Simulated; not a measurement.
The system is CoO, space group R-3m.

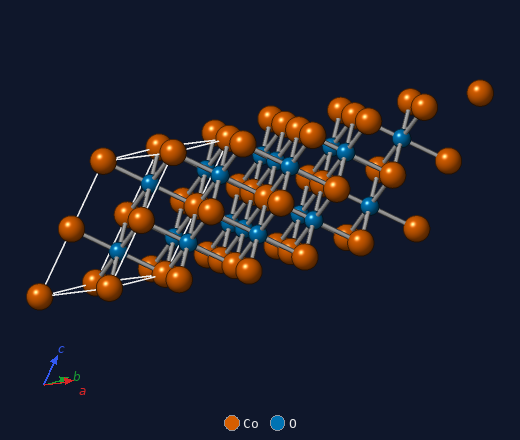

The structure (cobalt orange, oxygen blue). Bonds to atoms that aren't drawn are left out. 3×3×1 cells are drawn. Some periodic images of atoms are drawn too.

Symmetry: R-3m, No. 166, trigonal system. Conventional cell: a = 3.011 Å, b = 3.011 Å, c = 7.320 Å, α = 90.00°, β = 90.00°, γ = 120.00°. Nearest to Co lie 6 O at 2.12 Å. Nearest to O lie 6 Co at 2.12 Å. Farther neighbours and most contacts between anions are not listed.

```cif
data_structure
_symmetry_space_group_name_H-M 'P 1'
_symmetry_Int_Tables_number 1
_cell_length_a 2.9959
_cell_length_b 2.9959
_cell_length_c 5.9917
_cell_angle_alpha 60.333
_cell_angle_beta 60.333
_cell_angle_gamma 60.333
_cell_volume 38.31
loop_
_atom_site_label
_atom_site_type_symbol
_atom_site_fract_x
_atom_site_fract_y
_atom_site_fract_z
_atom_site_occupancy
Co1 Co 0.00000 0.00000 0.00000 1
Co2 Co 0.00000 0.00000 0.50000 1
O3 O 0.50000 0.50000 0.25000 1
O4 O 0.50000 0.50000 0.75000 1
```

Computed with an electronic-structure code: r²SCAN with U = 2.27 eV on Co d; plane-wave spin-polarised DFT, collinear, default PAW files, self-consistent single point. Settings: cutoff 500 eV, 12×12×6 k-mesh, Fermi-Dirac occupations, smearing width 0.1 eV, r2SCAN, search for lower states off, initial order antiferro q=(0,0,1/2) +-, supercell matrix ([1, 0, 0], [0, 1, 0], [0, 0, 2]), start orbitals matrices of the lowest run so far, starting moments 3 -3 0 0 μB. Functional: r²SCAN with U = 2.27 eV on Co d. The cell is a computed entry of a database, at its computed volume; whether it is the phase that this substance takes at low temperature was not checked, so the results belong to this structure alone. The program's own search for lower states was off in the run that this rests on.

Q: Predict the site moment.

Opposed moments of equal size cancel, so the cell has no net moment. Symmetry leaves 2 kinds of site among the 4 atoms, and equivalent atoms carry values of equal size. Of the site moment by atom, the largest in size is 2.59 μB, on Co1.

Site moment by atom:

```csv
atom,site moment (μB)
Co1,2.59
Co2,-2.59
O3,0.00
O4,0.00
```

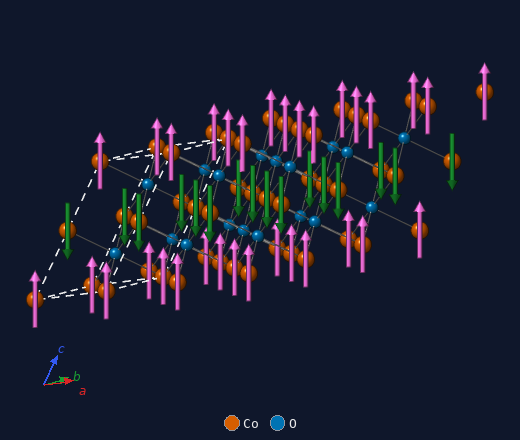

Site moment as arrows, the longest 2.59 μB. Up and down stand for the sign. Arrows give size and sign along the axis of quantisation, drawn up and down the page. The two directions have two colours.

Cost of the run (SCF, r2SCAN+U, spin-polarised, CoO, 4 atoms, k-mesh 12×12×6, cutoff 500 eV): 71 s of wall time on 2 threads of Arm Neoverse V1, shared host.

[Logs and program files are shortened in this print: banners, set-up blocks, solver, clock and traceback lines can be left out without a mark of their own.]

[Logs are printed without paths, hosts, clocks, repeated set-up lines and the standing remarks that a program may print on its own settings, such as how far it seeks lower states.]

[Hosts, paths, dates, database ids (printed as entryN), source tags and the programs' standing remarks are cut or masked in the printed files.]

[Where a cell is said to come from a database of computed structures, the database is the Materials Project.]
